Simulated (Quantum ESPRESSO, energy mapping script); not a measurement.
## MnS: exchange couplings from total energies

Aim: the exchange couplings of MnS from the energies of a few collinear orders, and the ordering temperature that they give.

Program: Quantum ESPRESSO 7.5. Level of theory: PBE with U = 4 eV on Mn d, ortho-atomic projectors; plane waves, U on orthogonalised atomic orbitals unless named otherwise, collinear spin, no spin–orbit coupling. Results are calculated unless marked as measured.

**What experiment says.**

For MnS, rock salt (x = 0), “Single-Crystal and Powder Neutron Diffraction Study of FeXMn1-XS Solid Solutions” (2011, arxiv:1108.4537) gives, by neutron diffraction: ordering temperature (Neel temperature) 150 K.

Report form: the programs' logs are mostly left out.

The database entry behind the starting cell differs from later determinations by our own check (an axis about 0.2 % short against later determinations), so it need not match the best structure at ambient conditions.

## 1. The starting structure

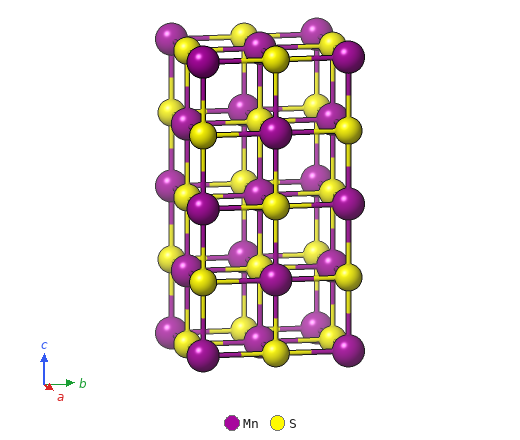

Start, viewed slightly off an axis; manganese purple, sulfur yellow. 1×1×2 cells are drawn. This picture shows the conventional cell, with its axes. Some periodic images of atoms are drawn too.

Structure file:

```cif
data_structure
_symmetry_space_group_name_H-M 'Fm-3m'
_symmetry_Int_Tables_number 225
_cell_length_a 5.2090
_cell_length_b 5.2090
_cell_length_c 5.2090
_cell_angle_alpha 90.000
_cell_angle_beta 90.000
_cell_angle_gamma 90.000
_cell_volume 141.34
loop_
_atom_site_label
_atom_site_type_symbol
_atom_site_symmetry_multiplicity
_atom_site_Wyckoff_symbol
_atom_site_fract_x
_atom_site_fract_y
_atom_site_fract_z
_atom_site_occupancy
Mn1 Mn 4 a 0.00000 0.00000 0.00000 1
S1 S 4 b 0.50000 0.00000 0.00000 1
```

A Hubbard U penalises fractional filling of the shell. It raises the cost of virtual hops to the neighbours, so couplings that rest on such hops usually weaken. These runs use Quantum ESPRESSO.

## 2. Run 1 (parallel; cell A, 4 atoms)

Each cell gets its own parallel run on the same mesh, so that most of the mesh error cancels in the differences.

The potential files are GBRV's for PBE; pw.x takes the functional from them.

pw.in reads:

```
&control
  calculation = 'scf'
  prefix = 'pw'
  outdir = './tmp/'
  pseudo_dir = './pseudo/'
  verbosity = 'low'
/
&system
  ibrav = 0
  nat = 4
  ntyp = 2
  ecutwfc = 45
  ecutrho = 360
  nbnd = 38
  occupations = 'smearing'
  smearing = 'fd'
  degauss = 0.00367493
  nspin = 2
  starting_magnetization(1) = 0.3000
/
&electrons
  conv_thr = 1.0e-08
  electron_maxstep = 120
  mixing_beta = 0.3
  mixing_mode = 'plain'
/
ATOMIC_SPECIES
  Mn 54.9380 Mn.upf
  S 32.0600 S.upf
CELL_PARAMETERS angstrom
  0.00000000 -2.60450000 -2.60450000
  -2.60450000 0.00000000 -2.60450000
  2.60450000 2.60450000 -5.20900000
ATOMIC_POSITIONS crystal
  Mn 0.50000000 0.50000000 0.50000000
  Mn 0.00000000 0.00000000 0.00000000
  S 0.75000000 0.75000000 0.75000000
  S 0.25000000 0.25000000 0.25000000
K_POINTS automatic
  7 7 7 0 0 0
HUBBARD {ortho-atomic}
U Mn-3d 4
```

Command:

```console
OMP_NUM_THREADS=1 mpirun -n 4 pw.x -nk 4 -in pw.in > pw.out
```

Run time: 48 s. Hardware: 4 MPI ranks of Arm Neoverse V1, shared host; peak memory 0.65 GiB.

Spin moment in the sphere by atom:

```
atom  spin moment in the sphere (μB)
 Mn1                            4.51
 Mn2                            4.51
  S3                            0.11
  S4                            0.11
```

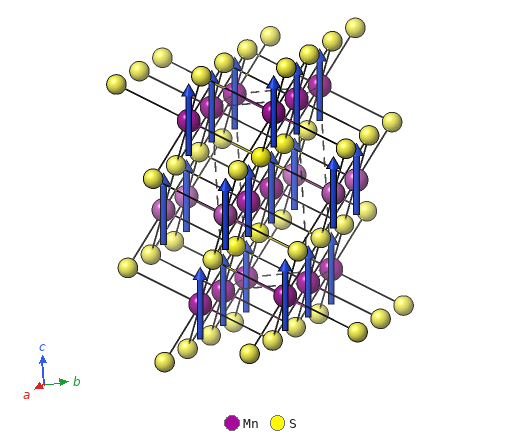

Spin moment in the sphere as arrows, the longest 4.51 μB. Up and down stand for the sign. Arrows give size and sign along the axis of quantisation, drawn up and down the page. 2×1×1 cells are drawn. Some periodic images of atoms are drawn too.

The run ends ferromagnetic.

## 3. Order 2: compensated +−, cell A of 4 atoms

This order reverses 6 of the 12 neighbours at 3.68 Å, 6 of the 6 neighbours at 5.21 Å and 12 of the 24 neighbours at 6.38 Å, counted for an average magnetic atom.

pw.in, as its differences from that of step 2:

```diff
@@ -10,6 +10,6 @@
   nat = 4
-  ntyp = 2
+  ntyp = 3
   ecutwfc = 45
   ecutrho = 360
-  nbnd = 38
+  nbnd = 33
   occupations = 'smearing'
@@ -19,2 +19,3 @@
   starting_magnetization(1) = 0.3000
+  starting_magnetization(2) = -0.3000
 /
@@ -27,3 +28,4 @@
 ATOMIC_SPECIES
-  Mn 54.9380 Mn.upf
+  Mn1 54.9380 Mn.upf
+  Mn2 54.9380 Mn.upf
   S 32.0600 S.upf
@@ -34,4 +36,4 @@
 ATOMIC_POSITIONS crystal
-  Mn 0.50000000 0.50000000 0.50000000
-  Mn 0.00000000 0.00000000 0.00000000
+  Mn1 0.50000000 0.50000000 0.50000000
+  Mn2 0.00000000 0.00000000 0.00000000
   S 0.75000000 0.75000000 0.75000000
@@ -41,2 +43,3 @@
 HUBBARD {ortho-atomic}
-U Mn-3d 4
+U Mn1-3d 4
+U Mn2-3d 4
```

Elapsed: 44 s, on 4 MPI ranks; peak memory 0.64 GiB; 3 min of CPU time.

Spin moment in the sphere by atom:

```
atom  spin moment in the sphere (μB)
 Mn1                            4.43
 Mn2                           -4.43
  S3                            0.00
  S4                            0.00
```

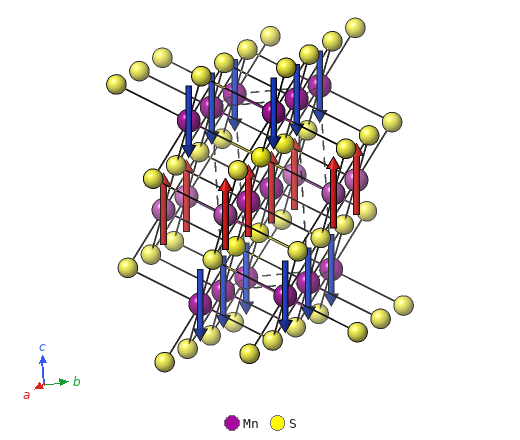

Spin moment in the sphere as arrows, the longest 4.43 μB. Up and down stand for the sign. Arrows give size and sign along the axis of quantisation, drawn up and down the page. The two directions have two colours. 2×1×1 cells are drawn. Some periodic images of atoms are drawn too.

The run ends antiferromagnetic, 56.85 meV a magnetic atom below the parallel order of its cell.

## 4. Order 3: parallel, cell B of 4 atoms

The parallel order again, as the reference for this cell.

This run holds the same structure in another cell (c 6.380 → 5.209 Å, α 73.2 → 90.0°, β 73.2 → 90.0°, γ 60.0 → 90.0°).

pw.in reads:

```
&control
  calculation = 'scf'
  prefix = 'pw'
  outdir = './tmp/'
  pseudo_dir = './pseudo/'
  verbosity = 'low'
/
&system
  ibrav = 0
  nat = 4
  ntyp = 2
  ecutwfc = 45
  ecutrho = 360
  nbnd = 38
  occupations = 'smearing'
  smearing = 'fd'
  degauss = 0.00367493
  nspin = 2
  starting_magnetization(1) = 0.3000
/
&electrons
  conv_thr = 1.0e-08
  electron_maxstep = 120
  mixing_beta = 0.3
  mixing_mode = 'plain'
/
ATOMIC_SPECIES
  Mn 54.9380 Mn.upf
  S 32.0600 S.upf
CELL_PARAMETERS angstrom
  0.00000000 -2.60450000 -2.60450000
  0.00000000 2.60450000 -2.60450000
  5.20900000 0.00000000 0.00000000
ATOMIC_POSITIONS crystal
  Mn 0.50000000 0.50000000 0.50000000
  Mn 0.00000000 0.00000000 0.00000000
  S 0.50000000 0.50000000 0.00000000
  S 0.00000000 0.00000000 0.50000000
K_POINTS automatic
  6 6 4 0 0 0
HUBBARD {ortho-atomic}
U Mn-3d 4
```

It took 28 s on 4 MPI ranks; peak memory 0.59 GiB; 1.9 min of CPU time.

The run ends ferromagnetic. For each magnetic atom its energy differs from the parallel run of the first cell by 0.86 meV, an error that one common reference would have brought in.

## 5. Run 4 (compensated +−; cell B, 4 atoms)

This order reverses 8 of the 12 neighbours at 3.68 Å, 0 of the 6 neighbours at 5.21 Å and 16 of the 24 neighbours at 6.38 Å, counted for an average magnetic atom.

pw.in, as its differences from that of step 4:

```diff
@@ -10,6 +10,6 @@
   nat = 4
-  ntyp = 2
+  ntyp = 3
   ecutwfc = 45
   ecutrho = 360
-  nbnd = 38
+  nbnd = 33
   occupations = 'smearing'
@@ -19,2 +19,3 @@
   starting_magnetization(1) = 0.3000
+  starting_magnetization(2) = -0.3000
 /
@@ -27,3 +28,4 @@
 ATOMIC_SPECIES
-  Mn 54.9380 Mn.upf
+  Mn1 54.9380 Mn.upf
+  Mn2 54.9380 Mn.upf
   S 32.0600 S.upf
@@ -34,4 +36,4 @@
 ATOMIC_POSITIONS crystal
-  Mn 0.50000000 0.50000000 0.50000000
-  Mn 0.00000000 0.00000000 0.00000000
+  Mn1 0.50000000 0.50000000 0.50000000
+  Mn2 0.00000000 0.00000000 0.00000000
   S 0.50000000 0.50000000 0.00000000
@@ -41,2 +43,3 @@
 HUBBARD {ortho-atomic}
-U Mn-3d 4
+U Mn1-3d 4
+U Mn2-3d 4
```

Run time: 30 s. Hardware: 4 MPI ranks; peak memory 0.57 GiB; 2 min of CPU time.

The run ends antiferromagnetic, 21.44 meV a magnetic atom below the parallel order of its cell.

## 6. Order 5: parallel, cell C of 6 atoms

A new cell needs its own zero of energy.

pw.in reads:

```
&control
  calculation = 'scf'
  prefix = 'pw'
  outdir = './tmp/'
  pseudo_dir = './pseudo/'
  verbosity = 'low'
/
&system
  ibrav = 0
  nat = 6
  ntyp = 2
  ecutwfc = 45
  ecutrho = 360
  nbnd = 54
  occupations = 'smearing'
  smearing = 'fd'
  degauss = 0.00367493
  nspin = 2
  starting_magnetization(1) = 0.3000
/
&electrons
  conv_thr = 1.5e-08
  electron_maxstep = 120
  mixing_beta = 0.3
  mixing_mode = 'plain'
/
ATOMIC_SPECIES
  Mn 54.9380 Mn.upf
  S 32.0600 S.upf
CELL_PARAMETERS angstrom
  0.00000000 2.60450000 2.60450000
  -2.60450000 0.00000000 -2.60450000
  -5.20900000 -5.20900000 5.20900000
ATOMIC_POSITIONS crystal
  Mn 0.00000000 0.00000000 0.00000000
  Mn 0.33333333 0.66666667 0.66666667
  Mn 0.66666667 0.33333333 0.33333333
  S 0.66666667 0.33333333 0.83333333
  S 0.00000000 0.00000000 0.50000000
  S 0.33333333 0.66666667 0.16666667
K_POINTS automatic
  7 7 3 0 0 0
HUBBARD {ortho-atomic}
U Mn-3d 4
```

Wall time 52 s (4 MPI ranks); peak memory 0.71 GiB; 3.4 min of CPU time.

The run ends ferromagnetic. For each magnetic atom its energy differs from the parallel run of the first cell by 0.01 meV, an error that one common reference would have brought in.

## 7. Uncompensated ++− start in cell C (6 atoms)

This order reverses 4 of the 12 neighbours at 3.68 Å, 4 of the 6 neighbours at 5.21 Å and 12 of the 24 neighbours at 6.38 Å, counted for an average magnetic atom.

pw.in, as its differences from that of step 6:

```diff
@@ -10,6 +10,6 @@
   nat = 6
-  ntyp = 2
+  ntyp = 3
   ecutwfc = 45
   ecutrho = 360
-  nbnd = 54
+  nbnd = 49
   occupations = 'smearing'
@@ -19,2 +19,3 @@
   starting_magnetization(1) = 0.3000
+  starting_magnetization(2) = -0.3000
 /
@@ -27,3 +28,4 @@
 ATOMIC_SPECIES
-  Mn 54.9380 Mn.upf
+  Mn1 54.9380 Mn.upf
+  Mn2 54.9380 Mn.upf
   S 32.0600 S.upf
@@ -34,5 +36,5 @@
 ATOMIC_POSITIONS crystal
-  Mn 0.00000000 0.00000000 0.00000000
-  Mn 0.33333333 0.66666667 0.66666667
-  Mn 0.66666667 0.33333333 0.33333333
+  Mn1 0.00000000 0.00000000 0.00000000
+  Mn1 0.33333333 0.66666667 0.66666667
+  Mn2 0.66666667 0.33333333 0.33333333
   S 0.66666667 0.33333333 0.83333333
@@ -43,2 +45,3 @@
 HUBBARD {ortho-atomic}
-U Mn-3d 4
+U Mn1-3d 4
+U Mn2-3d 4
```

The job ended after 53 s (4 MPI ranks; peak memory 0.83 GiB).

The run ends ferrimagnetic, 44.20 meV a magnetic atom below the parallel order of its cell.

## 8. Run 7 (parallel; cell D, 6 atoms)

This run holds the same structure in another cell (b 3.683 → 5.209 Å, c 9.022 → 6.380 Å, α 90.0 → 114.1°, β 90.0 → 106.8°, γ 120.0 → 90.0°).

pw.in reads:

```
&control
  calculation = 'scf'
  prefix = 'pw'
  outdir = './tmp/'
  pseudo_dir = './pseudo/'
  verbosity = 'low'
/
&system
  ibrav = 0
  nat = 6
  ntyp = 2
  ecutwfc = 45
  ecutrho = 360
  nbnd = 54
  occupations = 'smearing'
  smearing = 'fd'
  degauss = 0.00367493
  nspin = 2
  starting_magnetization(1) = 0.3000
/
&electrons
  conv_thr = 1.5e-08
  electron_maxstep = 120
  mixing_beta = 0.3
  mixing_mode = 'plain'
/
ATOMIC_SPECIES
  Mn 54.9380 Mn.upf
  S 32.0600 S.upf
CELL_PARAMETERS angstrom
  0.00000000 -2.60450000 -2.60450000
  -5.20900000 0.00000000 0.00000000
  2.60450000 5.20900000 -2.60450000
ATOMIC_POSITIONS crystal
  Mn 0.66666667 0.66666667 0.33333333
  Mn 0.33333333 0.33333333 0.66666667
  Mn 0.00000000 0.00000000 0.00000000
  S 0.66666667 0.16666667 0.33333333
  S 0.33333333 0.83333333 0.66666667
  S 0.00000000 0.50000000 0.00000000
K_POINTS automatic
  6 6 6 0 0 0
HUBBARD {ortho-atomic}
U Mn-3d 4
```

The job ended after 1.9 min (4 MPI ranks; peak memory 0.98 GiB).

The run ends ferromagnetic. For each magnetic atom its energy differs from the parallel run of the first cell by 0.01 meV, an error that one common reference would have brought in.

## 9. Order 8: uncompensated ++−, cell D of 6 atoms

This order reverses 6.67 of the 12 neighbours at 3.68 Å, 2.67 of the 6 neighbours at 5.21 Å and 8 of the 24 neighbours at 6.38 Å, counted for an average magnetic atom.

pw.in, as its differences from that of step 8:

```diff
@@ -10,6 +10,6 @@
   nat = 6
-  ntyp = 2
+  ntyp = 3
   ecutwfc = 45
   ecutrho = 360
-  nbnd = 54
+  nbnd = 49
   occupations = 'smearing'
@@ -19,2 +19,3 @@
   starting_magnetization(1) = 0.3000
+  starting_magnetization(2) = -0.3000
 /
@@ -27,3 +28,4 @@
 ATOMIC_SPECIES
-  Mn 54.9380 Mn.upf
+  Mn1 54.9380 Mn.upf
+  Mn2 54.9380 Mn.upf
   S 32.0600 S.upf
@@ -34,5 +36,5 @@
 ATOMIC_POSITIONS crystal
-  Mn 0.66666667 0.66666667 0.33333333
-  Mn 0.33333333 0.33333333 0.66666667
-  Mn 0.00000000 0.00000000 0.00000000
+  Mn1 0.66666667 0.66666667 0.33333333
+  Mn1 0.33333333 0.33333333 0.66666667
+  Mn2 0.00000000 0.00000000 0.00000000
   S 0.66666667 0.16666667 0.33333333
@@ -43,2 +45,3 @@
 HUBBARD {ortho-atomic}
-U Mn-3d 4
+U Mn1-3d 4
+U Mn2-3d 4
```

Elapsed: 2 min, on 4 MPI ranks; peak memory 1 GiB; 8 min of CPU time.

The run ends ferrimagnetic, 39.76 meV a magnetic atom below the parallel order of its cell.

## 10. Order 9: parallel, cell E of 6 atoms

This run holds the same structure in another cell (b 5.209 → 3.683 Å, c 6.380 → 8.236 Å, α 114.1 → 102.9°, β 106.8 → 102.9°).

pw.in reads:

```
&control
  calculation = 'scf'
  prefix = 'pw'
  outdir = './tmp/'
  pseudo_dir = './pseudo/'
  verbosity = 'low'
/
&system
  ibrav = 0
  nat = 6
  ntyp = 2
  ecutwfc = 45
  ecutrho = 360
  nbnd = 54
  occupations = 'smearing'
  smearing = 'fd'
  degauss = 0.00367493
  nspin = 2
  starting_magnetization(1) = 0.3000
/
&electrons
  conv_thr = 1.5e-08
  electron_maxstep = 120
  mixing_beta = 0.3
  mixing_mode = 'plain'
/
ATOMIC_SPECIES
  Mn 54.9380 Mn.upf
  S 32.0600 S.upf
CELL_PARAMETERS angstrom
  0.00000000 2.60450000 2.60450000
  0.00000000 2.60450000 -2.60450000
  -7.81350000 -2.60450000 0.00000000
ATOMIC_POSITIONS crystal
  Mn 0.00000000 0.00000000 0.00000000
  Mn 0.33333333 0.33333333 0.66666667
  Mn 0.66666667 0.66666667 0.33333333
  S 0.83333333 0.83333333 0.66666667
  S 0.16666667 0.16666667 0.33333333
  S 0.50000000 0.50000000 0.00000000
K_POINTS automatic
  6 6 6 0 0 0
HUBBARD {ortho-atomic}
U Mn-3d 4
```

Wall time 68 s (4 MPI ranks); peak memory 0.73 GiB; 4.5 min of CPU time.

The run ends ferromagnetic. For each magnetic atom its energy differs from the parallel run of the first cell by 0.69 meV, an error that one common reference would have brought in.

## 11. Run 10 (uncompensated ++−; cell E, 6 atoms)

This order reverses 5.33 of the 12 neighbours at 3.68 Å, 1.33 of the 6 neighbours at 5.21 Å and 16 of the 24 neighbours at 6.38 Å, counted for an average magnetic atom.

pw.in, as its differences from that of step 10:

```diff
@@ -10,6 +10,6 @@
   nat = 6
-  ntyp = 2
+  ntyp = 3
   ecutwfc = 45
   ecutrho = 360
-  nbnd = 54
+  nbnd = 49
   occupations = 'smearing'
@@ -19,2 +19,3 @@
   starting_magnetization(1) = 0.3000
+  starting_magnetization(2) = -0.3000
 /
@@ -27,3 +28,4 @@
 ATOMIC_SPECIES
-  Mn 54.9380 Mn.upf
+  Mn1 54.9380 Mn.upf
+  Mn2 54.9380 Mn.upf
   S 32.0600 S.upf
@@ -34,5 +36,5 @@
 ATOMIC_POSITIONS crystal
-  Mn 0.00000000 0.00000000 0.00000000
-  Mn 0.33333333 0.33333333 0.66666667
-  Mn 0.66666667 0.66666667 0.33333333
+  Mn1 0.00000000 0.00000000 0.00000000
+  Mn1 0.33333333 0.33333333 0.66666667
+  Mn2 0.66666667 0.66666667 0.33333333
   S 0.83333333 0.83333333 0.66666667
@@ -43,2 +45,3 @@
 HUBBARD {ortho-atomic}
-U Mn-3d 4
+U Mn1-3d 4
+U Mn2-3d 4
```

Run time: 75 s. Hardware: 4 MPI ranks; peak memory 0.9 GiB; 5 min of CPU time.

The run ends ferrimagnetic, 28.05 meV a magnetic atom below the parallel order of its cell.

(Part 1 of 2 ends here.)

[Logs and program files are shortened in this print: banners, set-up blocks, solver, clock and traceback lines can be left out without a mark of their own.]

[Logs are printed without paths, hosts, clocks, repeated set-up lines and the standing remarks that a program may print on its own settings, such as how far it seeks lower states.]

[Hosts, paths, dates, database ids (printed as entryN), source tags and the programs' standing remarks are cut or masked in the printed files.]

[Where a cell is said to come from a database of computed structures, the database is the Materials Project.]
